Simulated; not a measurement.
# The valence band of GdTiSi as photoemission sees it, part 3 of 5

Aim: the valence spectrum of GdTiSi from He I to hard X-rays, and which orbitals make each feature.

DFT, PBEsol, plane-wave PAW, default files, scalar-relativistic (the session's first sound run).

So far. Step 2 (The base run): At the Fermi level the DOS is 4.63 states/eV a cell, and on the broadened curves Ti 3d holds 52 % of the total there.

### Step 4. Antiparallel moments

This step: DFT, PBEsol, plane-wave PAW, default files, scalar-relativistic.

The spectrum can hang on the magnetic order, so an antiparallel start is tried.

The input, input.yaml:

```yaml
crystal:
  lattice:
    - [4.046, 0.0, 0.0]
    - [0.0, 4.046, 0.0]
    - [0.0, 0.0, 7.64]
  atoms:
    - { symbol: Gd, position: [0.0, 0.5, 0.349], spin: 7.0 }
    - { symbol: Gd, position: [0.5, 0.0, 0.651], spin: -7.0 }
    - { symbol: Ti, position: [0.5, 0.5, 0.0], spin: 1.0 }
    - { symbol: Ti, position: [0.0, 0.0, 0.0], spin: -1.0 }
    - { symbol: Si, position: [0.0, 0.5, 0.756] }
    - { symbol: Si, position: [0.5, 0.0, 0.244] }
magnetization:
  spin_polarized: true
kpoints:
  mp_grid: { grid: [8, 8, 6] }
  band_path:
    path:
      - [[0.0, 0.0, 0.0], [0.0, 0.5, 0.0], [0.5, 0.5, 0.0], [0.0, 0.0, 0.0], [0.0, 0.0, 0.5], [0.0, 0.5, 0.5], [0.5, 0.5, 0.5], [0.0, 0.0, 0.5]]
      - [[0.0, 0.5, 0.0], [0.0, 0.5, 0.5]]
      - [[0.5, 0.5, 0.0], [0.5, 0.5, 0.5]]
    npoints: 10
scf:
  occupations: { method: fermi_dirac, width: 0.05 }
  n_extra_bands: 16
hamiltonian:
  xc: pbesol
  pseudopotentials: { kind: paw }
output:
  forces: true
  stress: true
  dos:
    projected: true
    de: 0.05
    e_range: [-30, 12]
    nscf_kmesh: { grid: [14, 14, 8] }
  fatbands: true
```

Run with:

```
> dft run input.yaml --threads 4 --pin off --max-ram 8192MiB --backend cpu --events-out ev --progress --plain --runs-dir out
```

Numbers of over 12 decimals in the logs are rounded to 6 here.

What it wrote:

```text
[...]
Crystal: 6 atoms, lattice volume = 125.068 Å³
Basis set: ecut = 420 eV, 2457 PW (Γ), exchange–correlation on 60×60×108 points (8 copies of the dense FFT grid, shifted against one another)
Bands: 50, of which v1, the nominal top of the filled ones, is band 34 counted from 1 (33 counted from 0)
Symmetry: 4 space group operations
[...]
k-points: 100 of 384 (time reversal used)
[...]
Starting moments: Σ|m| = 16 μB on 4 of 6 sites
Starting magnetic order: antiferromagnet; an inversion exchanges its spin sublattices: spin-degenerate at every k-point
[...]
SCF iter   1: F=—  HF=-24651.480239 eV  |F-HF|=—  |Δ(HF+E_count)|=         —  Δρ=3.73e-2 (↑3.73e-2 ↓3.72e-2)  dr2=6.42e0  dr2_m=9.52e-1  M=-0.000 μB ∫|m|=14.253 μB  β_m=0.30  ethr=3.10e-3  ⟨swp⟩=6.0  Hψ=44106  notcnv=0  defer=95
[...]
SCF iter  13: F=-24650.623696 eV  HF=-24650.623696 eV  |F-HF|=5.80e-9  |Δ(HF+E_count)|=   5.79e-9  Δρ=1.19e-6 (↑9.18e-7 ↓1.19e-6)  dr2=8.25e-9  dr2_m=7.86e-10  M=0.000 μB ∫|m|=14.486 μB  ethr=2.44e-11  ⟨swp⟩=11.2  Hψ=36827  notcnv=0
SCF 1 converged in 13 iterations: F = -24650.623696 eV  dr2 = 8.25e-9
[...]
SCF converged after 13 iterations
Magnetization: 0.0004 μB (34.0002 up, 33.9998 down)
Absolute magnetization: 14.5020 μB (∫|ρ↑−ρ↓|, with the PAW one-centre terms)
[...]
Per-site moments (μB) at R_I (Å): [(6.998387, 1.225658), (-6.998420, 1.225658), (0.000189882, 1.134759), (0.000144381, 1.134759), (0.025334, 1.134759), (-0.025330, 1.134759)]
Free energy (F): -24650.623696 eV
[...]
Internal energy: -24650.559081 eV  (E = F + TS)
E sigma→0 (E₀):  -24650.591389 eV
Entropy (-TS):   -0.064614 eV (-10.769 meV/atom)
Fermi energy:    12.059084 eV
[...]
--- Forces (eV/Å), atoms counted from 1 ---
  atom   1  Gd     0.00000000     0.00000000    -0.31500831
  atom   2  Gd     0.00000000     0.00000000     0.31502164
  atom   3  Ti     0.00000000     0.00000000    -0.00000055
  atom   4  Ti     0.00000000     0.00000000    -0.00001798
  atom   5  Si     0.00000000     0.00000000     0.65957744
  atom   6  Si     0.00000000     0.00000000    -0.65957057
  max |Σ_I F_I| component: 1.67e-6 eV/Å
--- Stress (GPa, compression-positive) ---
       -3.232288       0.000000       0.000000
        0.000000      -3.232361       0.000000
        0.000000       0.000000      -3.709342
  P = ⅓ Tr σ = -3.3913 GPa (-33.913 kbar)
--- Band table (eV; the first three rows and the last of 200) ---
  k-point 0 ↑: bands = [... 30 lower, 11.1507, 11.3796, 11.9684, 12.1129, 12.1129, 12.6417, 13.0046, 13.0046, ... 12 higher]
  k-point 1 ↑: bands = [... 30 lower, 11.2926, 11.3812, 12.0440, 12.0441, 12.0713, 12.4700, 13.0306, 13.0306, ... 12 higher]
  k-point 2 ↑: bands = [... 30 lower, 11.3845, 11.6226, 11.9101, 11.9101, 12.0976, 12.1727, 13.0775, 13.0775, ... 12 higher]
  k-point 99 ↓: bands = [... 30 lower, 10.6482, 11.4118, 11.5924, 11.9715, 11.9715, 12.2060, 12.2062, 13.0660, ... 12 higher]
```

The job ended after 2.5 min (4 threads of Arm Neoverse V2, shared host; peak memory 1.9 GiB; 9.9 min of CPU time).

This step gave:

| Property | Result |
| --- | --- |
| free energy | -24650.6237 eV |
| energy at zero smearing | -24650.5914 eV |
| smearing term TS | 0.06461 eV |
| Fermi energy | 12.06 eV |
| absolute magnetization | 14.50 μB |
| site moments | 6.998, -6.998, 1.90e-4, 1.44e-4, 0.02533, -0.02533 μB |
| symmetry operations | 4 |
| pressure | -3.391 GPa |
| share of occupied states in no projected shell | 0.0068 of the occupied states in the window |
| DOS at the Fermi level | 7.495 states/eV/cell |

The electronic bands at the labelled points (eV, zero at the Fermi level; # counts the bands kept):

```
    point  up #17  up #18  up #19  up #20  down #17  down #18  down #19  down #20
        Γ   -0.09    0.06    0.06    0.58     -0.09      0.06      0.06      0.58
        X   -0.40    0.29    0.35    0.42     -0.40      0.29      0.35      0.42
        M   -0.27   -0.17   -0.17    0.27     -0.27     -0.17     -0.17      0.27
        Γ   -0.09    0.06    0.06    0.58     -0.09      0.06      0.06      0.58
        Z   -0.21   -0.21   -0.20    0.09     -0.21     -0.21     -0.20      0.09
        R   -0.37    0.43    0.52    0.69     -0.37      0.43      0.52      0.69
        A   -0.47   -0.09   -0.09    0.15     -0.47     -0.09     -0.09      0.15
        Z   -0.21   -0.21   -0.20    0.09     -0.21     -0.21     -0.20      0.09
jump to X   -0.40    0.29    0.35    0.42     -0.40      0.29      0.35      0.42
        R   -0.37    0.43    0.52    0.69     -0.37      0.43      0.52      0.69
jump to M   -0.27   -0.17   -0.17    0.27     -0.27     -0.17     -0.17      0.27
        A   -0.47   -0.09   -0.09    0.15     -0.47     -0.09     -0.09      0.15
```

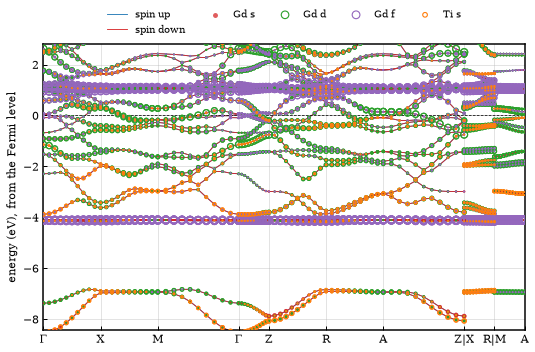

Electronic bands along the path; the two colours are the two spins; dots are coloured as in the legend, and their area grows with the weight.

The DOS has structure finer than the step of the table below, so its rows give means over 2 eV, whole bins alone (the curve runs from -23.6 to 2.02 eV). Peaks (eV: height): total -22.0: 41.7, -19.7: 32.1, -4.1: 106, 1.0: 56.3; Gd 4f -4.1: 106, 1.0: 50.5; Ti 3d -1.5: 3.37, -0.4: 6.92, -0.1: 5.38, 1.8: 8.27; Si 3p -3.4: 2.04, -1.5: 7.46, -0.2: 1.38; Gd 5d -1.5: 2.63, -0.5: 2.99, -0.1: 2.98, 0.3: 2.77.

* holds the states left over by the projection beside any projected weight of its own, shared among the starred shells. The DOS by E, zero at the Fermi level; means over each step; 7 of 11 lines; values in states/eV/cell:

```
E (eV)  total    Gd 4f    Ti 3d    Si 3p   Gd 5d    Si 3s    Ti 4s
   -22   3.00        0  0.00372   0.0315  0.0113  0.00680  0.00598
   -20   3.00   1.2e-4  0.00484   0.0390  0.0138  0.00913  0.00787
   -18      0        0        0        0       0        0        0
   -16      0        0        0        0       0        0        0
   -14      0        0        0        0       0        0        0
   -12      0        0        0        0       0        0        0
   -10      0        0        0        0       0        0        0
    -8   1.18  0.00481   0.0461   0.0183   0.110    0.645    0.174
    -6  0.818  0.00491   0.0613  0.00704   0.140    0.526   0.0377
    -4   8.41     6.96    0.165    0.610   0.262   0.0371    0.198
    -2   4.36   0.0604    0.955     2.04   0.862   0.0448    0.159
     0   7.72     2.08     2.93    0.494    1.71   0.0332   0.0982
```

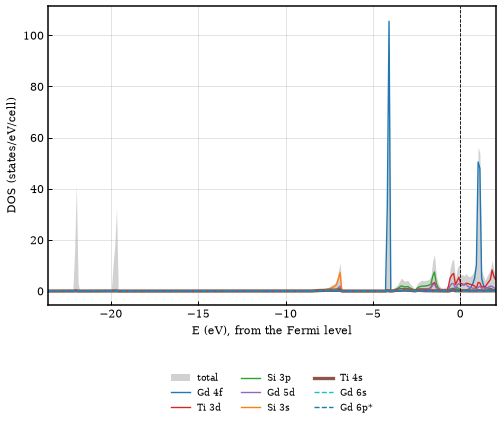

DOS against E.

Simulated valence spectra by photon energy, shown to 13 eV, since a deeper line would dwarf them at some energies; the 100 % can be that line's tail at the edge; this run's widths, added to any smearing of the DOS itself: Gaussian 0.45 eV, Lorentzian 0.1 eV plus 0.05 an eV of depth. Table of intensity by binding energy, zero at the Fermi level; values in % of the maximum within 13 eV:

```
binding energy (eV)  21.2 eV  40.8 eV  1486.7 eV  8047.8 eV
                 -1     1.35     1.42      0.260       1.23
                  0     57.4     55.4       3.56       19.4
                  1     31.1     27.3       2.52       13.4
                  2     36.1     31.3       3.67       19.3
                  3     21.1     19.7       5.63       21.2
                  4     15.4     58.1       90.2       91.7
                  5     1.64     4.47       6.02       7.97
                  6     1.76     2.25       1.55       5.97
                  7     14.5     12.9       3.99       39.4
                  8     2.45     2.81       1.19       13.1
                  9    0.500    0.793      0.377       3.74
                 10    0.235    0.550      0.252       2.92
                 11    0.147    0.513      0.216       3.10
                 12        -    0.548      0.212       3.64
```

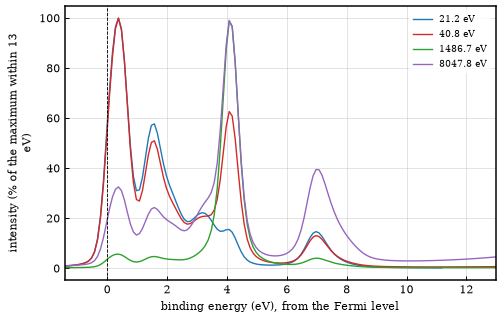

Intensity against binding energy.

Maxima picked by a test of local sharpness, so broad peaks and shoulders can be missing; peaks within 0.45 eV of a curve's cut are left out. Valence peaks, by row:

```
photon energy (eV)  binding energy (eV)  height (% of the maximum within 13 eV)  main shell  its share (%)
              21.2                    7                                   14.64       Gd 5d          67.59
              21.2                 4.05                                   15.58       Gd 4f          68.98
              21.2                  3.2                                    22.2       Gd 5d          60.68
              21.2                 1.55                                   58.13       Gd 5d           54.9
              21.2                 0.35                                     100       Ti 3d          55.42
              40.8                21.95                                   46.02       Gd 5p          99.39
              40.8                19.75                                   49.62       Gd 5p          99.25
              40.8                    7                                   13.05       Si 3s           36.8
              40.8                  4.1                                    63.2       Gd 4f          94.56
              40.8                 1.55                                   51.31       Ti 3d          65.49
              40.8                  0.4                                     100       Ti 3d          82.08
              1487                21.95                                   14.07       Gd 5p          99.58
              1487                19.75                                   15.16       Gd 5p          99.48
              1487                    7                                   4.026       Si 3s          59.47
              1487                  4.1                                     100       Gd 4f          99.55
              1487                 1.55                                   4.696       Gd 5d          51.64
              1487                 0.35                                    5.66       Gd 5d          58.02
              8048                21.95                                   367.7       Gd 5p          99.87
              8048                19.75                                     396       Gd 5p          99.84
              8048                    7                                   39.72       Si 3s          68.71
              8048                  4.1                                     100       Gd 4f          94.73
              8048                 1.55                                   24.29       Gd 5d          71.16
              8048                 0.35                                   32.55       Gd 5d           71.9
```

Spectra as before, but with a recipe of its own (widths, and in some runs the light), which changes peak heights and what is resolved: Gaussian 0.45 eV, Lorentzian 0.1 eV plus 0.05 times the binding energy, unpolarised light, analyser at 90°, Fermi edge at 300 K; some photon energies differ too.

Side by side:

```
                               quantity  this run  base run  difference
DOS at the Fermi level (states/eV/cell)    7.4955    4.6255        2.87
```

### Step 5. With a Hubbard U

This step: DFT, PBEsol+U, plane-wave PAW, default files, scalar-relativistic.

Semilocal functionals spread d and f electrons too much; a Hubbard U localises them.

input.yaml: that of step 4 with these lines changed.

```diff
@@ -7,5 +7,5 @@
     - { symbol: Gd, position: [0.0, 0.5, 0.349], spin: 7.0 }
-    - { symbol: Gd, position: [0.5, 0.0, 0.651], spin: -7.0 }
+    - { symbol: Gd, position: [0.5, 0.0, 0.651], spin: 7.0 }
     - { symbol: Ti, position: [0.5, 0.5, 0.0], spin: 1.0 }
-    - { symbol: Ti, position: [0.0, 0.0, 0.0], spin: -1.0 }
+    - { symbol: Ti, position: [0.0, 0.0, 0.0], spin: 1.0 }
     - { symbol: Si, position: [0.0, 0.5, 0.756] }
@@ -28,2 +28,3 @@
   pseudopotentials: { kind: paw }
+  hubbard: [{ species: Ti, l: d, u_eff: 4 }, { species: Gd, l: f, u_eff: 6 }]
 output:
```

What it wrote:

```text
[...]
Ti: projections on atomic orbitals take those of the free atom [Ne] 3s2 3p6 3d2 4s2, of charge +0.00 (hamiltonian.pseudopotentials.projection_atoms); the dataset's partial waves leave at most 4.1e-7 of an orbital's norm unspanned inside its sphere
Si: projections on atomic orbitals take those of the free atom [Ne] 3s2 3p2, of charge +0.00 (hamiltonian.pseudopotentials.projection_atoms); the dataset's partial waves leave at most 6.1e-8 of an orbital's norm unspanned inside its sphere
[...]
Crystal: 6 atoms, lattice volume = 125.068 Å³
Basis set: ecut = 420 eV, 2457 PW (Γ), exchange–correlation on 60×60×108 points (8 copies of the dense FFT grid, shifted against one another)
Bands: 50, of which v1, the nominal top of the filled ones, is band 34 counted from 1 (33 counted from 0)
Symmetry: 16 space group operations
[...]
k-points: 60 of 384
[...]
Starting moments: Σ|m| = 16 μB on 4 of 6 sites
[...]
SCF iter   1: F=—  HF=-24641.300722 eV  |F-HF|=—  |Δ(HF+E_count)|=         —  Δρ=4.91e-2 (↑3.54e-2 ↓4.91e-2)  dr2=7.84e0  dr2_m=7.99e-1  M=16.456 μB ∫|m|=16.640 μB  β_m=0.30  ethr=3.10e-3  ⟨swp⟩=7.2  Hψ=27384  notcnv=0  defer=1
[...]
SCF iter  27: F=-24643.506579 eV  HF=-24643.506579 eV  |F-HF|=1.27e-9  |Δ(HF+E_count)|=   1.91e-8  Δρ=1.32e-6 (↑1.32e-6 ↓3.38e-7)  dr2=3.47e-9  dr2_m=4.30e-10  M=19.577 μB ∫|m|=20.083 μB  ethr=3.29e-11  ⟨swp⟩=2.1  Hψ=16997  notcnv=0
SCF 1 converged in 27 iterations: F = -24643.506579 eV  dr2 = 3.47e-9
[...]
SCF converged after 27 iterations
an eigenvalue changed by more than its tolerance at an iteration that met the thresholds in force, so the SCF went on 1 time: the last check found none over its tolerance
Magnetization: 19.5771 μB (43.7886 up, 24.2114 down)
Absolute magnetization: 20.0832 μB (∫|ρ↑−ρ↓|, with the PAW one-centre terms)
[...]
Per-site moments (μB) at R_I (Å): [(7.286432, 1.225658), (7.286432, 1.225658), (1.538638, 1.134759), (1.538638, 1.134759), (-0.114458, 1.134759), (-0.114458, 1.134759)]
Free energy (F): -24643.506579 eV
[...]
Internal energy: -24643.485720 eV  (E = F + TS)
E sigma→0 (E₀):  -24643.496149 eV
Entropy (-TS):   -0.020859 eV (-3.477 meV/atom)
Fermi energy:    12.643442 eV
[...]
--- Forces (eV/Å), atoms counted from 1 ---
  atom   1  Gd     0.00000000     0.00000000     0.73846653
  atom   2  Gd     0.00000000     0.00000000    -0.73846653
  atom   3  Ti     0.00000000     0.00000000     0.00000000
  atom   4  Ti     0.00000000     0.00000000     0.00000000
  atom   5  Si     0.00000000     0.00000000     0.12879414
  atom   6  Si     0.00000000     0.00000000    -0.12879414
  max |Σ_I F_I| component: 1.11e-16 eV/Å
--- Stress (GPa, compression-positive) ---
        3.137698       0.000000       0.000000
        0.000000       3.137698       0.000000
        0.000000       0.000000       0.255711
  P = ⅓ Tr σ = 2.1770 GPa (21.770 kbar)
--- Band table (eV; the first three rows and the last of 120) ---
  k-point 0 ↑: bands = [... 30 lower, 4.7885, 4.8799, 7.4348, 9.2565, 9.9209, 10.3925, 10.4548, 10.4548, ... 12 higher]
  k-point 1 ↑: bands = [... 30 lower, 4.7881, 4.8537, 7.4619, 9.2574, 9.6682, 10.4694, 10.4739, 10.4739, ... 12 higher]
  k-point 2 ↑: bands = [... 30 lower, 4.7873, 4.8260, 7.5372, 9.2592, 9.2823, 10.5152, 10.5152, 10.6948, ... 12 higher]
  k-point 59 ↓: bands = [... 30 lower, 15.5488, 15.5488, 15.8165, 15.8165, 15.9266, 15.9266, 15.9877, 15.9877, ... 12 higher]
Occupation matrices written to <dir>
```

It took 82 s on 4 threads; peak memory 2 GiB; 5 min of CPU time.

Numbers from this step:

```yaml
free_energy: -24643.5066 eV
energy_at_zero_smearing: -24643.4961 eV
smearing_term_ts: 0.02086 eV
fermi_energy: 12.64 eV
magnetization: 19.58 μB
absolute_magnetization: 20.08 μB
site_moments: 7.286, 7.286, 1.539, 1.539, -0.1145, -0.1145 μB
symmetry_operations: 16
pressure: 2.177 GPa
share_of_occupied_states_in_no_projected_shell: 0.0071 of the occupied states in the window
dos_at_the_fermi_level: 1.941 states/eV/cell
```

The electronic bands at the labelled points (eV, zero at the Fermi level; # counts the bands kept):

```
    point  up #27  up #28  up #29  up #30  down #8  down #9  down #10  down #11
        Γ    0.07    0.46    0.79    0.79    -0.55    -0.19     -0.19      0.80
        X   -0.75   -0.75    0.65    0.65    -1.35     0.20      0.20      1.03
        M   -0.79   -0.79    1.41    1.41    -1.84    -0.02     -0.02      0.52
        Γ    0.07    0.46    0.79    0.79    -0.55    -0.19     -0.19      0.80
        Z   -0.83    1.30    1.30    1.35    -0.45    -0.45      0.23      0.37
        R   -0.48   -0.48    0.11    0.11    -1.33     0.21      0.21      1.58
        A   -0.81   -0.81    1.49    1.49    -1.67     0.37      0.37      0.62
        Z   -0.83    1.30    1.30    1.35    -0.45    -0.45      0.23      0.37
jump to X   -0.75   -0.75    0.65    0.65    -1.35     0.20      0.20      1.03
        R   -0.48   -0.48    0.11    0.11    -1.33     0.21      0.21      1.58
jump to M   -0.79   -0.79    1.41    1.41    -1.84    -0.02     -0.02      0.52
        A   -0.81   -0.81    1.49    1.49    -1.67     0.37      0.37      0.62
```

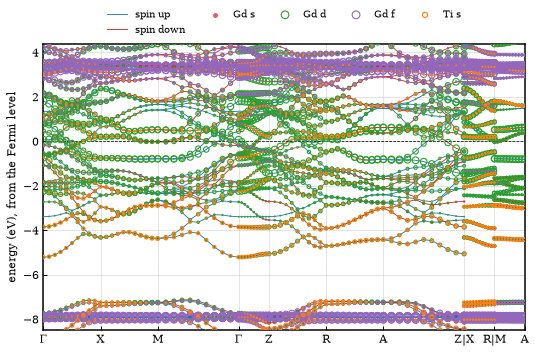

Electronic bands along the path; the two colours are the two spins; dots are coloured as in the legend, and their area grows with the weight.

Simulated valence spectra by photon energy, shown to 13 eV, since a deeper line would dwarf them at some energies; the 100 % can be that line's tail at the edge; this run's widths, added to any smearing of the DOS itself: Gaussian 0.45 eV, Lorentzian 0.1 eV. Intensity against binding energy, zero at the Fermi level; values in % of the maximum within 13 eV:

```
binding energy (eV)  21.2 eV   60 eV  1486.7 eV  8047.8 eV  9251.7 eV
                  0     19.0    4.19      0.553       3.53       3.98
                  2     88.6    25.3       2.55       15.8       18.1
                  4     18.3    5.14      0.819       7.69       9.39
                  6    0.753   0.457      0.326      0.777      0.884
                  8     38.7    88.8       88.7       89.4       89.6
                 10    0.231   0.270      0.244      0.511      0.581
                 12        -  0.0825     0.0706      0.318      0.383
```

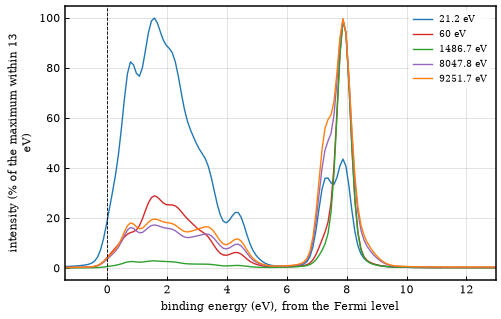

Intensity, plotted against binding energy.

Spectra as before, but with a recipe of its own (widths, and in some runs the light), which changes peak heights and what is resolved: Gaussian 0.45 eV, Lorentzian 0.1 eV plus 0 times the binding energy, linear light, analyser at 0°, Fermi edge at 20 K; some photon energies differ too.

The two runs compared:

```
                               quantity  this run  base run  difference
DOS at the Fermi level (states/eV/cell)    1.9414    4.6255       -2.68
```

[end of part 3 of 5]

[Logs are printed without paths, hosts, clocks, repeated set-up lines and the standing remarks that a program may print on its own settings, such as how far it seeks lower states.]

[Hosts, paths, dates, database ids (printed as entryN), source tags and the programs' standing remarks are cut or masked in the printed files.]

[Maps of the electrostatic potential energy from the program leave out the sawtooth potential of an applied field or a dipole correction, so their vacuum need not be flat; work functions include it.]

[Peak lists hold at most the 14 tallest peaks of each spectrum; further lines can be left out.]
